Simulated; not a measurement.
# Bands of TiI₂ along high-symmetry lines

A single layer of TiI₂ with a hexagonal cell, 3.5 Å from its lowest to its highest nuclei, with a = 3.848 Å in the plane. These bands were taken from a PBE calculation by the program (a plane-wave cutoff of 420 eV and 7 × 7 × 1 k-points). Zero is the Fermi level.

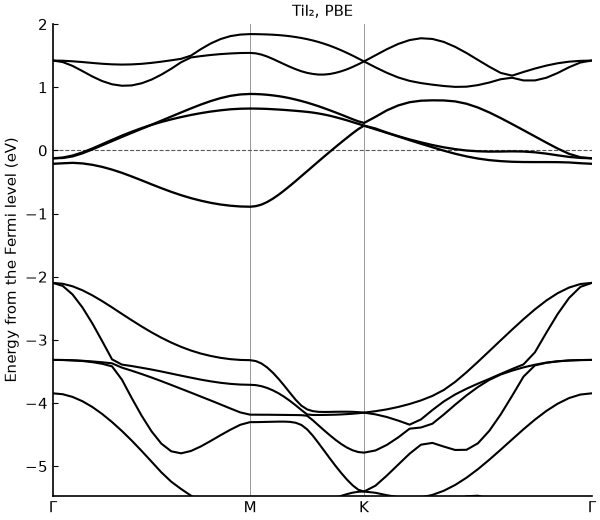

There is no gap: three bands pass through the Fermi level on the path. The lowest of them runs from −0.89 eV at M to 0.39 eV at K. Another, higher up, runs from −0.12 eV at Γ to 0.66 eV at M. Spin–orbit coupling is left out.

Measured cost: 1.2 s on 4 threads of AMD EPYC 9R45 (Zen 5), shared host (SCF and bands, PBE, TiI2, 3 atoms, k-mesh 7×7×1, cutoff 420 eV).
